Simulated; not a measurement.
# Charge state −1 of V_O in MgO (Fm-3m), part 2 of 2

Wanted: the geometry of V_O at charge −1 in MgO (Fm-3m), and the states that it brings. We take a cell of 54 host atoms with 1 O taken out.

Plane-wave PAW DFT, r2SCAN; relaxation and single points of a defect supercell at fixed charge in a uniform background.

So far: The structure; Relaxation, r2SCAN.

### 3. Single point on the relaxed structure

Level of this step: plane-wave PAW DFT, r2SCAN; single point of a charged defect supercell on the structure relaxed with r2SCAN; PAW set soft_1.

Defect states can disperse in a cell of this size, so the energy is taken again at a 2×2×2 shifted mesh, on the relaxed structure. This run also reports how far each state near the gap is spread, and the spin density at the nuclei.

The sampling is now a 2×2×2 shifted mesh.

qm1_M1.point/input.yaml

```yaml
crystal:
  checkpoint: "../qm1_M1.relax.run"
  host: checkpoint
total_charge: -1
basis:
  ecutwfc: 500
  xc_grid: 2
hamiltonian:
  xc: r2scan
  pseudopotentials: { kind: paw, paw: { folder: soft_1 } }
kpoints:
  mp_grid: { grid: [2, 2, 2], shift: [0.5, 0.5, 0.5] }
magnetization:
  spin_polarized: true
  initial_magnetization: 1
  spin_locking: { lock_magnetization: hard }
scf:
  occupations: { method: fermi_dirac, width: 0.01 }
  max_iter: 60
output:
  forces: true
  eigenvalues: true
  charged_corrections:
    epsilon: 3.24
    static_epsilon: 10.37
    defect_position: [0.5, 0.5, 0.5]
  eigenstates: { localisation: true }
  populations: true
  efg: {}
checkpoint:
  read: "../qm1_M1.relax.run"
  write: "../qm1_M1.point.run"
  compress: false
  write_wavefunctions: false
  write_every: 100000
```

The run is started by

```console
$ dft run input.yaml --threads 4 --pin off --max-ram 7536MiB --backend cpu --events-out ev --progress --plain --runs-dir out
```

Numbers of over 12 decimals in the logs are rounded to 6 here.

Log:

```text
[...]
crystal.checkpoint: the structure is that of <dir>, a `relax` run, at its step 5: its result, under r2scan at a charge of -1 e; 53 atoms read, 0 with a starting moment; crystal.structure_sha256 for this input is
[...]
Crystal: 53 atoms, lattice volume = 525.742 Å³
Basis set: ecut = 500 eV, 13371 PW (Γ), exchange–correlation on 144×144×144 points (8 copies of the dense FFT grid, shifted against one another)
Bands: 267, of which v1, the nominal top of the filled ones, is band 214 counted from 1 (213 counted from 0)
Symmetry: 1 space group operations
[...]
k-points: 4 of 8 (time reversal used)
[...]
Stability of the state it starts from, as read at its close in the collinear treatment: not read, because the mixer in use, unlike msr1, does not test its closes by its own steps (another_mixer); its run was given moments
Starting moments: Σ|m| = 1 μB on 53 of 53 sites; this step starts from the density that it was given
[...]
SCF iter  11: F=-66867.669419 eV  HF=-66867.669419 eV  |F-HF|=4.66e-9  |Δ(HF+E_count)|=   7.02e-8  Δρ=1.41e-6 (↑1.41e-6 ↓1.34e-6)  dr2=2.15e-8  dr2_τ=4.27e-10  dr2_m=2.71e-10  M=1.000 μB ∫|m|=1.016 μB  ethr=2.34e-11  ⟨swp⟩=10.5  Hψ=10030  notcnv=0
SCF 1 converged in 11 iterations: F = -66867.669419 eV  dr2 = 2.15e-8
[...]
this state was not tested for a lower state beside it, because the mixer in use, unlike msr1, does not test its closes by its own steps (another_mixer; see scf.mixing.algorithm and scf.lower_state_search)
SCF converged after 11 iterations
Magnetization: 1.0000 μB (214.0000 up, 213.0000 down)
Absolute magnetization: 1.0155 μB (∫|ρ↑−ρ↓|, with the PAW one-centre terms)
[...]
Per-site moments (μB) at R_I (Å): [(0.00529304, 0.881072), (0.00982303, 0.880920), (0.00566703, 0.878793), [... 50 left out ...]
Free energy (F): -66867.669419 eV
[...]
Internal energy: -66867.669419 eV  (E = F + TS)
E sigma→0 (E₀):  -66867.669419 eV
Fermi energy:    13.164661 (↑ 13.632891, ↓ 11.570962) eV
[...]
--- Forces (eV/Å), atoms counted from 1 ---
  atom   1  Mg    -0.00059914    -0.00096728     0.00175610
  atom   2  O     -0.00642897    -0.00606585    -0.00682123
  [... 7 atoms left out ...]
  atom  10  O     -0.10877562    -0.13020591    -0.13017871
  [... 1 atom left out ...]
  atom  12  O      0.13347433     0.00327267    -0.13105027
  [... 3 atoms left out ...]
  atom  16  O      0.12867949    -0.12981955    -0.00040722
  [... 9 atoms left out ...]
  atom  26  O     -0.12849989    -0.12725329    -0.10726279
  [... 1 atom left out ...]
  atom  28  Mg     0.11082607     0.11684353     0.27057959
  [... 3 atoms left out ...]
  atom  32  Mg     0.10846188     0.27397817     0.11422758
  [... 1 atom left out ...]
  atom  34  Mg    -0.26818154    -0.10925358    -0.10972167
  [... 9 atoms left out ...]
  atom  44  Mg     0.27009970     0.11266048     0.10648919
  [... 1 atom left out ...]
  atom  46  Mg    -0.11066402    -0.27131032    -0.10933849
  [... 3 atoms left out ...]
  atom  50  Mg    -0.10948226    -0.11616289    -0.26866414
  [... 3 atoms left out ...]
  max |Σ_I F_I| component: 2.68e-2 eV/Å
--- PAW observables at the nuclei: V_zz in 10²¹ V/m², potentials from the cell's mean, atoms counted from 1 ---
  [... 18 lines on atoms farther from the defect left out ...]
  atom  10  O  V_zz =    -0.183230   η = 0.5149   by run symmetry: allowed
            electrostatic potential = -623.588297 V   contact ρ = 2154.298524 e/Å³   contact ρ_s (e/Å³): all electrons +0.542948, valence +0.535696
  [... 2 lines on atoms farther from the defect left out ...]
  atom  12  O  V_zz =    -0.177882   η = 0.9427   by run symmetry: allowed
[...]
atom  16  O  V_zz =    -0.177210   η = 0.9499   by run symmetry: allowed
[...]
atom  26  O  V_zz =    -0.181937   η = 0.5051   by run symmetry: allowed
[...]
atom  28  Mg V_zz =    +0.130828   η = 0.1233   by run symmetry: allowed
[...]
atom  32  Mg V_zz =    +0.126177   η = 0.0614   by run symmetry: allowed
[...]
atom  34  Mg V_zz =    +0.127419   η = 0.0740   by run symmetry: allowed
[...]
atom  44  Mg V_zz =    +0.128238   η = 0.0838   by run symmetry: allowed
[...]
atom  46  Mg V_zz =    +0.127061   η = 0.0944   by run symmetry: allowed
[...]
atom  50  Mg V_zz =    +0.124189   η = 0.0725   by run symmetry: allowed
[...]
--- Charged-cell corrections in eV (Makov–Payne, q = -1.000 e, ε = 3.240 of the electrons, 10.370 with the ions) ---
[...]
E_corr1          = +0.795229  (monopole, q²α_M/2εL)
  F Makov-Payne    = n/a  (the rows are of the electrons' constant alone; dft place-levels tells what screens the charge)
[...]
--- Band table (eV; the first three rows and the last of 8) ---
[...]
[... further k-points left out ...]
--- Löwdin populations: 53 sites ---
  site symbol       q [e]    m [muB]
     0     Mg      8.4654     0.0219
     1      O      7.4276     0.0133
  [... 7 atoms left out ...]
     9      O      7.4327     0.0122
  [... 1 atom left out ...]
    11      O      7.4319     0.0132
  [... 3 atoms left out ...]
    15      O      7.4319     0.0132
  [... 9 atoms left out ...]
    25      O      7.4327     0.0122
  [... 1 atom left out ...]
    27     Mg      8.6209     0.0314
  [... 3 atoms left out ...]
    31     Mg      8.6209     0.0315
  [... 1 atom left out ...]
    33     Mg      8.6213     0.0314
  [... 9 atoms left out ...]
    43     Mg      8.6210     0.0314
  [... 1 atom left out ...]
    45     Mg      8.6210     0.0315
  [... 3 atoms left out ...]
    49     Mg      8.6214     0.0314
  [... 3 atoms left out ...]
  spilling = 0.010164 (of n_electrons = 427.000000)
```

Run time: 2.8 min. Hardware: 4 threads of Arm Neoverse V1, shared host; peak memory 3.9 GiB.

In the SCF lines HF is the Harris–Foulkes energy and dr2 the Hartree energy of the density residual, in eV; the loop may stop once dr2 is under the threshold and the program's other checks hold. Hψ counts applications of the Hamiltonian.

Under r2SCAN at a 2×2×2 shifted mesh the largest force component on this structure is 0.27 eV/Å, so it isn't at rest in these settings.

States next to the filling edge at the first k-point, on the run's own zero (eigenstates.tsv). The participation number counts the atoms that a state is spread over, of 53; bands count from 0.

```csv
spin,band,energy (eV),occupation,participation,largest share on,share
down,207,6.524,1.00,17.3,O12,0.09
down,208,6.644,1.00,26.4,O2,0.06
down,209,6.644,1.00,26.4,O2,0.06
down,210,6.890,1.00,26.8,O2,0.06
down,211,6.890,1.00,26.7,O24,0.06
down,212,9.892,1.00,12.1,Mg34,0.11
down,213,12.990,0.00,51.3,Mg1,0.02
down,214,14.203,0.00,30.2,Mg32,0.06
down,215,14.634,0.00,18.6,Mg32,0.11
down,216,14.634,0.00,18.6,Mg50,0.10
down,217,15.188,0.00,48.7,Mg34,0.03
up,208,6.619,1.00,26.4,O2,0.06
up,209,6.619,1.00,26.4,O2,0.06
up,210,6.864,1.00,27.0,O2,0.06
up,211,6.865,1.00,27.0,O24,0.06
up,212,9.677,1.00,12.4,Mg34,0.11
up,213,12.920,1.00,51.4,Mg1,0.02
up,214,14.160,0.00,30.9,Mg32,0.06
up,215,14.394,0.00,16.6,Mg32,0.12
up,216,14.395,0.00,16.6,Mg50,0.11
up,217,15.124,0.00,48.6,Mg34,0.03
up,218,15.413,0.00,49.7,Mg1,0.03
```

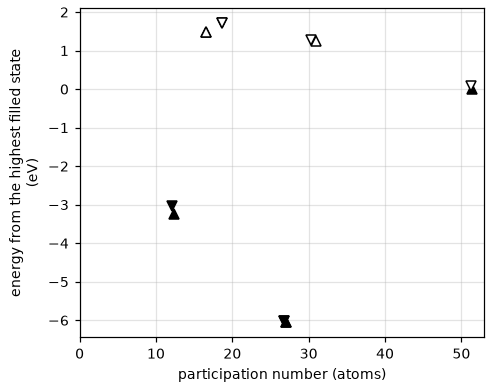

States next to the filling edge at the first k-point: energy against spread. Filled marks are occupied, open marks empty; triangles up and down are the spins.

Löwdin populations of the atoms near the centre, and their excess over far atoms of the same element, which can also hold differences between inequivalent host sites (the log counts sites from 0):

```csv
atom,distance from the centre (Å),electrons,excess
Mg32,2.16,8.621,0.158
Mg28,2.16,8.621,0.158
Mg44,2.16,8.621,0.158
Mg34,2.16,8.621,0.158
Mg50,2.16,8.621,0.158
Mg46,2.16,8.621,0.158
O10,3.03,7.433,0.003
O16,3.03,7.432,0.002
```

The atoms' spheres hold 0.40 of the 1 μB, none over 0.02 μB.

Isotropic hyperfine couplings from the contact spin densities (Fermi contact term with core polarisation, no dipolar part), the largest:

```csv
atom,isotope,distance from the centre (Å),contact spin density (e/Å³),A (MHz)
O16,17O,3.03,0.951,-85.5
O39,17O,3.03,0.951,-85.5
O43,17O,3.03,0.951,-85.5
O31,17O,3.03,0.951,-85.4
O12,17O,3.03,0.951,-85.4
O24,17O,3.03,0.950,-85.4
O53,17O,5.23,0.787,-70.7
O2,17O,5.23,0.787,-70.7
O37,17O,4.27,0.736,-66.2
O49,17O,4.27,0.736,-66.2
```

From the caveats of place-levels on the r2SCAN run of this state at a 2×2×2 shifted mesh, each cut to its opening words:

- charge −1 (1 μB): it parts from the run at its places by a charge that spreads by about 2.5 Å along one vector (1.3 Å or more is wide), by its potential at epsilon 3.24, taken [...]
- charge −1 (1 μB): a band-filling correction moves a carrier to the host's band edge, which changes its energy by -1.201 eV
- charge −1 (1 μB): its alignment with the host at atomic sites is doubtful: the cell is too small to show whether the defect's potential has decayed: take a larger one
- charge −1 (1 μB): the host's ions (past the first shell or, of a walk that freed a part, those that it held) aren't shown at rest: they stand up to 0.011 Å off their sites, 0.21 [...]
- charge −1 (1 μB): its moments are held at its close (magnetization.spin_locking), by a field of 0.175 eV a Bohr magneton, and its energy and levels are of the state that this [...]
- charge −1 (1 μB): flagged: stability check not made

### 4. Outcome

```yaml
charge: −1
total_moment: 1.00 μB, locked in the input
energy_gained_in_the_first_finished_relaxation_of_this_state_as_set_up: 0.68 eV, from the randomly displaced start
largest_displacement_from_the_ideal_sites: 0.02 Å
atoms_nearest_to_the_centre: Mg 2.16, Mg 2.16, Mg 2.16, Mg 2.16, Mg 2.16, Mg 2.16 Å
states_at_the_filling_edge: highest filled above lowest empty
```

At charge −1 the cell relaxes by 0.68 eV from its start (a figure that depends in part on that start) in its first finished relaxation; after the last one (r2SCAN) atoms stand up to 0.02 Å from the ideal sites. place-levels (r2SCAN) holds charge −1 at 1 μB, and puts (0/−1) at 5.28 eV (with band filling) above the valence top, with a gap of 5.23 eV. The energy fell by 0.683 eV from the randomly displaced start; against the sites as typed, Mg32 ends farthest off, by 0.02 Å, once the mean shift is taken out. Against a neutral run at the same places, place-levels reads the difference in charge as wide (2.51 Å where it is widest against the cell, wide from 1.28 Å); the carrier so read can be that of either run. Under r2SCAN at a 2×2×2 shifted mesh, the highest filled level lies above the lowest empty one, over k-points or spin channels, under a smearing of 0.01 eV. Under r2SCAN at a 2×2×2 shifted mesh, the place-levels run that reads this state adds a band-filling term of -1.20 eV, which it does where it finds carriers beyond a band edge of the host. Under r2SCAN the spin or a carrier reads as spread out; as far as it is, those hyperfine couplings shrink as the cell grows and aren't those of a centre alone. Keep in mind: r2SCAN makes the gap too small and tends to spread out bound carriers; force components of up to 0.27 eV/Å remain in a run at the final settings.

[Logs are printed without paths, hosts, clocks, repeated set-up lines and the standing remarks that a program may print on its own settings, such as how far it seeks lower states.]

[Hosts, paths, dates, database ids (printed as entryN), source tags and the programs' standing remarks are cut or masked in the printed files.]

[A defect's name tells the site on which it was built; relaxed atoms can leave that site.]

[For some hosts the program warned that the k-mesh of the response run may be too coarse for force constants and the static dielectric constant; such warnings are not shown here.]
